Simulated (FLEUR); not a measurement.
# Magnetic state of VS2 from several starts, part 2 of 4

Wanted: the moments of VS2 and the energy of each order that was tried.

FLEUR MaX-R8.1; PBEsol; all-electron FLAPW, Dirac cores, scalar-relativistic bands.

So far, largest spin moment in the muffin-tin sphere (μB): step 2 (start 1: ferro +) 0.628.

### Step 3. Order 2, typed as antiferro q=(0,1/2,1/2) +-

Another pattern of signs weighs the neighbour shells otherwise.

This order needs a doubled cell of 6 atoms. Its mesh is not equivalent to the first one. The k list default-1 (kpts.xml, not shown) is a Γ-centred 8×4×4 mesh.

inp.xml

```
<?xml version="1.0" encoding="UTF-8" standalone="no"?>
<fleurInput fleurInputVersion="0.39">
   <comment>
      VS2
   </comment>
   <calculationSetup>
      <cutoffs Kmax="4.36" Gmax="13.1" GmaxXC="13.1" numbands="0"/>
      <scfLoop itmax="90" minDistance="0.00002" maxIterBroyd="15" imix="Anderson" alpha="0.05" precondParam="0.0" spinf="2.0" sdNocoIR="T"/>
      <coreElectrons ctail="T" frcor="F" kcrel="0" coretail_lmax="0"/>
      <xcFunctional name="PBEs" relativisticCorrections="F"/>
      <magnetism jspins="2"/>
      <soc l_soc="F" theta="0.0" phi="0.0" spav="F"/>
      <expertModes spex="0" secvar="F"/>
      <geometryOptimization l_f="F" forcealpha="1.0" forcemix="BFGS" epsdisp="0.00001" epsforce="0.00001"/>
      <ldaU l_linMix="F" mixParam="0.05" spinf="1.0"/>
   </calculationSetup>
   <cell>
      <bzIntegration valenceElectrons="50.0" mode="hist" fermiSmearingEnergy="0.00183747">
         <kPointListSelection listName="default-1"/>
         <xi:include xmlns:xi="http://www.w3.org/2001/XInclude" href="kpts.xml"> </xi:include>
      </bzIntegration>
      <xi:include xmlns:xi="http://www.w3.org/2001/XInclude" href="sym.xml"> </xi:include>
      <bulkLattice scale="1.0">
         <bravaisMatrix>
            <row-1>    6.1787717991029520     0.0000000000566918     0.0000000000000000</row-1>
            <row-2>   -6.1787717992163351    10.7019466844177060    -0.0000000000188973</row-2>
            <row-3>   -3.0893858996081676     5.3509733422183015    11.2118807228957618</row-3>
         </bravaisMatrix>
      </bulkLattice>
   </cell>
   <atomSpecies>
      <species name="Vanadium (2.001" element="V" atomicNumber="23">
         <mtSphere radius="2.63" gridPoints="869" logIncrement="0.014"/>
         <atomicCutoffs lmax="10" lnonsphr="8"/>
         <electronConfig flipSpins="F">
            <coreConfig>(1s1/2) (2s1/2) (2p1/2) (2p3/2)</coreConfig>
            <valenceConfig>(3s1/2) (3p1/2) (3p3/2) (4s1/2) (3d3/2) (3d5/2)</valenceConfig>
            <stateOccupation state="(3d3/2)" spinUp="0.7005" spinDown="0.4995"/>
            <stateOccupation state="(3d5/2)" spinUp="1.8" spinDown="0.0"/>
         </electronConfig>
         <energyParameters s="4" p="4" d="3" f="4"/>
         <lo type="SCLO" l="0" n="3" eDeriv="0"/>
         <lo type="SCLO" l="1" n="3" eDeriv="0"/>
      </species>
      <species name="Vanadium (-2.001" element="V" atomicNumber="23">
         <mtSphere radius="2.63" gridPoints="869" logIncrement="0.014"/>
         <atomicCutoffs lmax="10" lnonsphr="8"/>
         <electronConfig flipSpins="F">
            <coreConfig>(1s1/2) (2s1/2) (2p1/2) (2p3/2)</coreConfig>
            <valenceConfig>(3s1/2) (3p1/2) (3p3/2) (4s1/2) (3d3/2) (3d5/2)</valenceConfig>
            <stateOccupation state="(3d3/2)" spinUp="0.4995" spinDown="0.7005"/>
            <stateOccupation state="(3d5/2)" spinUp="0.0" spinDown="1.8"/>
         </electronConfig>
         <energyParameters s="4" p="4" d="3" f="4"/>
         <lo type="SCLO" l="0" n="3" eDeriv="0"/>
         <lo type="SCLO" l="1" n="3" eDeriv="0"/>
      </species>
      <species name="Sulfur (S)" element="S" atomicNumber="16">
         <mtSphere radius="1.72" gridPoints="569" logIncrement="0.02"/>
         <atomicCutoffs lmax="6" lnonsphr="4"/>
         <electronConfig flipSpins="F">
            <coreConfig>(1s1/2) (2s1/2) (2p1/2) (2p3/2)</coreConfig>
            <valenceConfig>(3s1/2) (3p1/2) (3p3/2)</valenceConfig>
            <stateOccupation state="(3p1/2)" spinUp="0.666667" spinDown="0.666667"/>
            <stateOccupation state="(3p3/2)" spinUp="1.333333" spinDown="1.333333"/>
         </electronConfig>
         <energyParameters s="3" p="3" d="3" f="4"/>
      </species>
   </atomSpecies>
   <atomGroups>
      <atomGroup species="Vanadium (2.001">
         <relPos label="                   1">.0000000000 .0000000000 .0000000000</relPos>
         <force calculate="T" relaxXYZ="TTT"/>
      </atomGroup>
      <atomGroup species="Vanadium (-2.001">
         <relPos label="                   2">.0000000000 1.000/2.000 .0000000000</relPos>
         <force calculate="T" relaxXYZ="TTT"/>
      </atomGroup>
      <atomGroup species="Sulfur (S)">
         <relPos label="                   3">-1.000/3.000 -.2136450000 -.2393766700</relPos>
         <relPos label="                   5">1.000/3.000 .2136450000 .2393766700</relPos>
         <force calculate="T" relaxXYZ="TTT"/>
      </atomGroup>
      <atomGroup species="Sulfur (S)">
         <relPos label="                   4">-1.000/3.000 .2863550000 -.2393766700</relPos>
         <relPos label="                   6">1.000/3.000 -.2863550000 .2393766700</relPos>
         <force calculate="T" relaxXYZ="TTT"/>
      </atomGroup>
   </atomGroups>
   <output dos="F" band="F" slice="F">
      <bandDOS minEnergy="-.5*Htr" maxEnergy="0.5*Htr" sigma="0.015" storeEVData="T"/>
      <plotting iplot="0" polar="F">
         <plot TwoD="T" vec1="  1.0  0.0  0.0" vec2="  0.0  1.0  0.0" vec3="  0.0  0.0  1.0" zero="  0.0  0.0  0.0" file="plot"/>
      </plotting>
      <moessbauerParams electricFieldGradient="F" isomerShift="F" coreHyperfine="F" valenceHyperfine="F"/>
   </output>
</fleurInput>
```

crystal.txt

```
VS2
&input film=F cartesian=F /
3.26966522750  0.00000000003  0.00000000000
-3.26966522756  5.66322629777  -0.00000000001
-1.63483261378  2.83161314889  5.93307177000
1.8897261246
1.0 1.0 1.0

6
23 0.00000000000  0.00000000000  0.00000000000 : 2.001
23 0.00000000000  0.50000000000  0.00000000000 : -2.001
16 0.66666666500  0.78635500000  0.76062333000
16 0.66666666500  0.28635500000  0.76062333000
16 0.33333333500  0.21364500000  0.23937667000
16 0.33333333500  0.71364500000  0.23937667000

&kpt div1=8 div2=4 div3=4 gamma=T /
```

The run is started by

```
$ OMP_NUM_THREADS=1 inpgen -f crystal.txt > inpgen.log  # inp.xml is then edited as shown
$ OMP_NUM_THREADS=1 mpirun -n 4 fleur_MPI > fleur.log
```

What it wrote:

```text
[banner, memory and clock lines left out]
Welcome to FLEUR        (www.flapw.de)
      MaX-Release 8.1          (www.max-centre.eu)

 ========== k-point set info ==========
 Selected k-point list: default-1
 k-point list type: mesh
 8 x 4 x 4
 Number of k points: 68

 [... set-up left out ...]
 Iteration:     1   Distance:      12.09362984 me/bohr^3
 Iteration:     2   Distance:      10.55173494 me/bohr^3
 Iteration:     3   Distance:       6.58756539 me/bohr^3
 Iteration:     4   Distance:       8.98037658 me/bohr^3
 Iteration:     5   Distance:       4.97780185 me/bohr^3
 Iteration:     6   Distance:       5.56660080 me/bohr^3
 Iteration:     7   Distance:       2.31545214 me/bohr^3
 Iteration:     8   Distance:       2.02115079 me/bohr^3
[... lines left out ...]
 Iteration:    15   Distance:       0.24717214 me/bohr^3
 Iteration:    16   Distance:       0.24712826 me/bohr^3
 Iteration:    17   Distance:       0.24474721 me/bohr^3
 Iteration:    18   Distance:       0.17598362 me/bohr^3
 Iteration:    19   Distance:       0.11936488 me/bohr^3
 Iteration:    20   Distance:       0.11073847 me/bohr^3

--- out.xml (last complete iteration) ---
<iteration numberForCurrentRun="   20" overallNumber="   20">
         [... left out ...]
         <bandgap value="0.0092302801" units="eV"/>
         <sumValenceSingleParticleEnergies value="-21.3285776526" units="Htr"/>
         <FermiEnergy value="0.2368212387" units="Htr"/>
         [... left out ...]
         <magneticMomentsInMTSpheres units="muBohr">
            <globalMagMoment atomType="1" vec="0.00000   0.00000   0.06032"/>
            <globalMagMoment atomType="2" vec="0.00000   0.00000  -0.06032"/>
            <globalMagMoment atomType="3" vec="0.00000   0.00000   0.00101"/>
            <globalMagMoment atomType="4" vec="0.00000   0.00000  -0.00101"/>
         </magneticMomentsInMTSpheres>
         [... left out ...]
         <totalEnergy value="    -3491.1147954344" units="Htr">
            <sumOfEigenvalues value="    -1998.2768994082">
               <coreElectrons value="-1976.9483217556"/>
               <valenceElectrons value="-21.3285776526"/>
            </sumOfEigenvalues>
         [... left out ...]
            <freeEnergy value="-3491.1168383424"/>
            <extrapolationTo0K value="-3491.1158168884"/>
         </totalEnergy>
         <densityConvergence units="me/bohr^3">
            <chargeDensity spin="1" distance="0.0677542091"/>
            <chargeDensity spin="2" distance="0.0677559037"/>
            <overallChargeDensity distance="0.0781023850"/>
            <spinDensity distance="0.1107384672"/>
         </densityConvergence>
      </iteration>
```

Run time: 7.2 min. Hardware: 4 MPI ranks of Arm Neoverse V1, shared host; peak memory 0.77 GiB.

The run was cut off at its time limit.

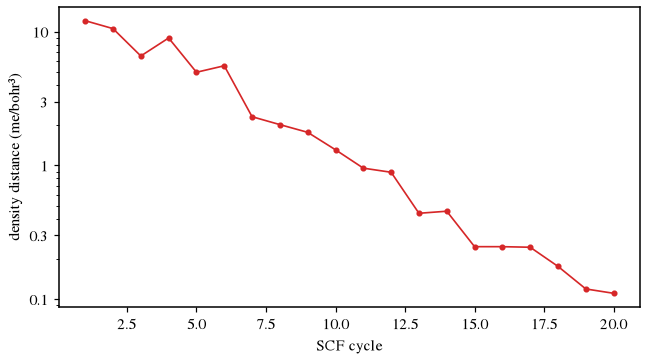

Distance of input and output densities by cycle.

After 20 cycles the density distance stands at 0.11 me/bohr³, still falling.

### Step 4. Run 3 (antiferro q=(0,0,1/2) +-)

An opposed order shows whether neighbours prefer unlike signs.

This order needs a doubled cell of 6 atoms. The mesh is halved along the doubled vector, so that both cells sample the same points. The k list default-1 (kpts.xml, not shown) is a Γ-centred 8×8×2 mesh.

Edit inp.xml of step 3 so:

```diff
@@ -24,5 +24,5 @@
          <bravaisMatrix>
-            <row-1>    6.1787717991029520     0.0000000000566918     0.0000000000000000</row-1>
-            <row-2>   -6.1787717992163351    10.7019466844177060    -0.0000000000188973</row-2>
-            <row-3>   -3.0893858996081676     5.3509733422183015    11.2118807228957618</row-3>
+            <row-1>    6.1787717991218489     0.0000000000377945     0.0000000000000000</row-1>
+            <row-2>   -3.0893858995892707     5.3509733421994046     0.0000000000000000</row-2>
+            <row-3>    0.0000000000000000     0.0000000000000000    22.4237614457915235</row-3>
          </bravaisMatrix>
@@ -75,3 +75,3 @@
       <atomGroup species="Vanadium (-2.001">
-         <relPos label="                   2">.0000000000 1.000/2.000 .0000000000</relPos>
+         <relPos label="                   2">.0000000000 .0000000000 1.000/2.000</relPos>
          <force calculate="T" relaxXYZ="TTT"/>
@@ -79,4 +79,4 @@
       <atomGroup species="Sulfur (S)">
-         <relPos label="                   3">-1.000/3.000 -.2136450000 -.2393766700</relPos>
-         <relPos label="                   5">1.000/3.000 .2136450000 .2393766700</relPos>
+         <relPos label="                   3">-1.000/3.000 1.000/3.000 .3803116650</relPos>
+         <relPos label="                   6">1.000/3.000 -1.000/3.000 -.3803116650</relPos>
          <force calculate="T" relaxXYZ="TTT"/>
@@ -84,4 +84,4 @@
       <atomGroup species="Sulfur (S)">
-         <relPos label="                   4">-1.000/3.000 .2863550000 -.2393766700</relPos>
-         <relPos label="                   6">1.000/3.000 -.2863550000 .2393766700</relPos>
+         <relPos label="                   4">-1.000/3.000 1.000/3.000 -.1196883350</relPos>
+         <relPos label="                   5">1.000/3.000 -1.000/3.000 .1196883350</relPos>
          <force calculate="T" relaxXYZ="TTT"/>
```

crystal.txt

```
VS2
&input film=F cartesian=F /
3.26966522751  0.00000000002  0.00000000000
-1.63483261377  2.83161314888  0.00000000000
0.00000000000  0.00000000000  11.86614354000
1.8897261246
1.0 1.0 1.0

6
23 0.00000000000  0.00000000000  0.00000000000 : 2.001
23 0.00000000000  0.00000000000  0.50000000000 : -2.001
16 0.66666666667  0.33333333333  0.38031166500
16 0.66666666667  0.33333333333  0.88031166500
16 0.33333333333  0.66666666667  0.11968833500
16 0.33333333333  0.66666666667  0.61968833500

&kpt div1=8 div2=8 div3=2 gamma=T /
```

What it wrote:

```text
[banner, memory and clock lines left out]
Welcome to FLEUR        (www.flapw.de)
      MaX-Release 8.1          (www.max-centre.eu)

 ========== k-point set info ==========
 Selected k-point list: default-1
 k-point list type: mesh
 8 x 8 x 2
 Number of k points: 20

 [... set-up left out ...]
 Iteration:     1   Distance:      12.05491538 me/bohr^3
 Iteration:     2   Distance:      10.08989355 me/bohr^3
 Iteration:     3   Distance:       6.19767069 me/bohr^3
 Iteration:     4   Distance:       8.56595236 me/bohr^3
 Iteration:     5   Distance:       4.09932698 me/bohr^3
[...]
<sumOfEigenvalues value="    -1998.2150738939">
               <coreElectrons value="-1976.8946459317"/>
               <valenceElectrons value="-21.3204279621"/>
            </sumOfEigenvalues>
         [... left out ...]
            <freeEnergy value="-3491.1180737444"/>
            <extrapolationTo0K value="-3491.1177138993"/>
         </totalEnergy>
         <densityConvergence units="me/bohr^3">
            <chargeDensity spin="1" distance="0.0000099908"/>
            <chargeDensity spin="2" distance="0.0000059203"/>
            <overallChargeDensity distance="0.0000128981"/>
            <spinDensity distance="0.0000101670"/>
         </densityConvergence>
      </iteration>
```

Wall time 3.5 min (4 MPI ranks); peak memory 0.5 GiB.

Spin moment in the muffin-tin sphere by atom:

| atom | spin moment in the muffin-tin sphere (μB) |
| --- | --- |
| V1 | 0.580 |
| V2 | -0.580 |
| S3 | 0.017 |
| S4 | -0.017 |
| S5 | -0.017 |
| S6 | 0.017 |

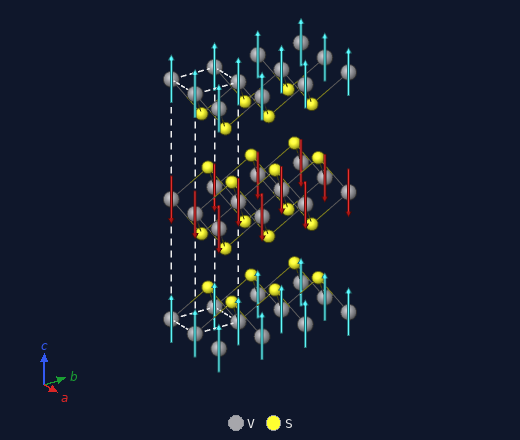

Spin moment in the muffin-tin sphere as arrows, the longest 0.580 μB. Up and down stand for the sign. Arrows give size and sign along the axis of quantisation, drawn up and down the page. The two directions have two colours. Bonds to atoms that aren't drawn are left out. 2×3×1 cells are drawn. Some periodic images of atoms are drawn too.

Numbers from this step:

```
free energy                                                       : -94998.1623 eV
program's band gap on this mesh (in a metal only a level spacing) : 0.03251 eV
magnetization                                                     : 0 μB
final state                                                       : antiferromagnetic
```

It lies 3.47 meV a seeded atom under the first start, and its largest moment is 0.580 μB against 0.628 μB.

### Step 5. Order 4, typed as antiferro q=(0,1/2,0) +-

Another pattern of signs weighs the neighbour shells otherwise.

The cell is doubled to 6 atoms to hold this order. The mesh is halved along the doubled vector, so that both cells sample the same points. The k list default-1 (kpts.xml, not shown) is a Γ-centred 8×4×4 mesh.

Edit inp.xml of step 4 so:

```diff
@@ -24,5 +24,5 @@
          <bravaisMatrix>
-            <row-1>    6.1787717991218489     0.0000000000377945     0.0000000000000000</row-1>
-            <row-2>   -3.0893858995892707     5.3509733421994046     0.0000000000000000</row-2>
-            <row-3>    0.0000000000000000     0.0000000000000000    22.4237614457915235</row-3>
+            <row-1>    6.1787717991029520     0.0000000000566918     0.0000000000000000</row-1>
+            <row-2>   -6.1787717992163351    10.7019466844177060     0.0000000000000000</row-2>
+            <row-3>    0.0000000000000000     0.0000000000000000    11.2118807228957618</row-3>
          </bravaisMatrix>
@@ -75,3 +75,3 @@
       <atomGroup species="Vanadium (-2.001">
-         <relPos label="                   2">.0000000000 .0000000000 1.000/2.000</relPos>
+         <relPos label="                   2">.0000000000 1.000/2.000 .0000000000</relPos>
          <force calculate="T" relaxXYZ="TTT"/>
@@ -79,4 +79,4 @@
       <atomGroup species="Sulfur (S)">
-         <relPos label="                   3">-1.000/3.000 1.000/3.000 .3803116650</relPos>
-         <relPos label="                   6">1.000/3.000 -1.000/3.000 -.3803116650</relPos>
+         <relPos label="                   3">-1.000/3.000 1.000/6.000 -.2393766700</relPos>
+         <relPos label="                   6">1.000/3.000 -1.000/6.000 .2393766700</relPos>
          <force calculate="T" relaxXYZ="TTT"/>
@@ -84,4 +84,4 @@
       <atomGroup species="Sulfur (S)">
-         <relPos label="                   4">-1.000/3.000 1.000/3.000 -.1196883350</relPos>
-         <relPos label="                   5">1.000/3.000 -1.000/3.000 .1196883350</relPos>
+         <relPos label="                   4">-1.000/3.000 -1.000/3.000 -.2393766700</relPos>
+         <relPos label="                   5">1.000/3.000 1.000/3.000 .2393766700</relPos>
          <force calculate="T" relaxXYZ="TTT"/>
```

crystal.txt

```
VS2
&input film=F cartesian=F /
3.26966522750  0.00000000003  0.00000000000
-3.26966522756  5.66322629777  0.00000000000
0.00000000000  0.00000000000  5.93307177000
1.8897261246
1.0 1.0 1.0

6
23 0.00000000000  0.00000000000  0.00000000000 : 2.001
23 0.00000000000  0.50000000000  0.00000000000 : -2.001
16 0.66666666500  0.16666666500  0.76062333000
16 0.66666666500  0.66666666500  0.76062333000
16 0.33333333500  0.33333333500  0.23937667000
16 0.33333333500  0.83333333500  0.23937667000

&kpt div1=8 div2=4 div3=4 gamma=T /
```

What it wrote:

```text
[banner, memory and clock lines left out]
Welcome to FLEUR        (www.flapw.de)
      MaX-Release 8.1          (www.max-centre.eu)

 ========== k-point set info ==========
 Selected k-point list: default-1
 k-point list type: mesh
 8 x 4 x 4
 Number of k points: 68

 [... set-up left out ...]
 Iteration:     1   Distance:      12.08742215 me/bohr^3
 Iteration:     2   Distance:      10.52754385 me/bohr^3
 Iteration:     3   Distance:       6.59095608 me/bohr^3
 Iteration:     4   Distance:       8.21714120 me/bohr^3
 Iteration:     5   Distance:       4.65787199 me/bohr^3
[...]
<sumOfEigenvalues value="    -1998.2742135654">
               <coreElectrons value="-1976.9436536591"/>
               <valenceElectrons value="-21.3305599063"/>
            </sumOfEigenvalues>
         [... left out ...]
            <freeEnergy value="-3491.1168396970"/>
            <extrapolationTo0K value="-3491.1158571089"/>
         </totalEnergy>
         <densityConvergence units="me/bohr^3">
            <chargeDensity spin="1" distance="0.0086814410"/>
            <chargeDensity spin="2" distance="0.0087204817"/>
            <overallChargeDensity distance="0.0042378462"/>
            <spinDensity distance="0.0168780656"/>
         </densityConvergence>
      </iteration>
```

Run time: 10 min. Hardware: 4 MPI ranks; peak memory 0.77 GiB.

The run was cut off at its time limit.

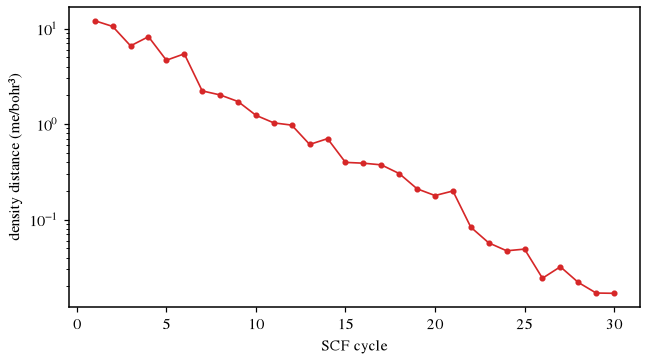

Distance of input and output densities by cycle.

After 30 cycles the density distance stands at 0.017 me/bohr³, above the threshold of 2e-05.

(Continued in part 3 of 4.)

[Logs and program files are shortened in this print: banners, set-up blocks, solver, clock and traceback lines can be left out without a mark of their own.]

[Logs are printed without paths, hosts, clocks, repeated set-up lines and the standing remarks that a program may print on its own settings, such as how far it seeks lower states.]

[Hosts, paths, dates, database ids (printed as entryN), source tags and the programs' standing remarks are cut or masked in the printed files.]

[Where a cell is said to come from a database of computed structures, the database is the Materials Project.]
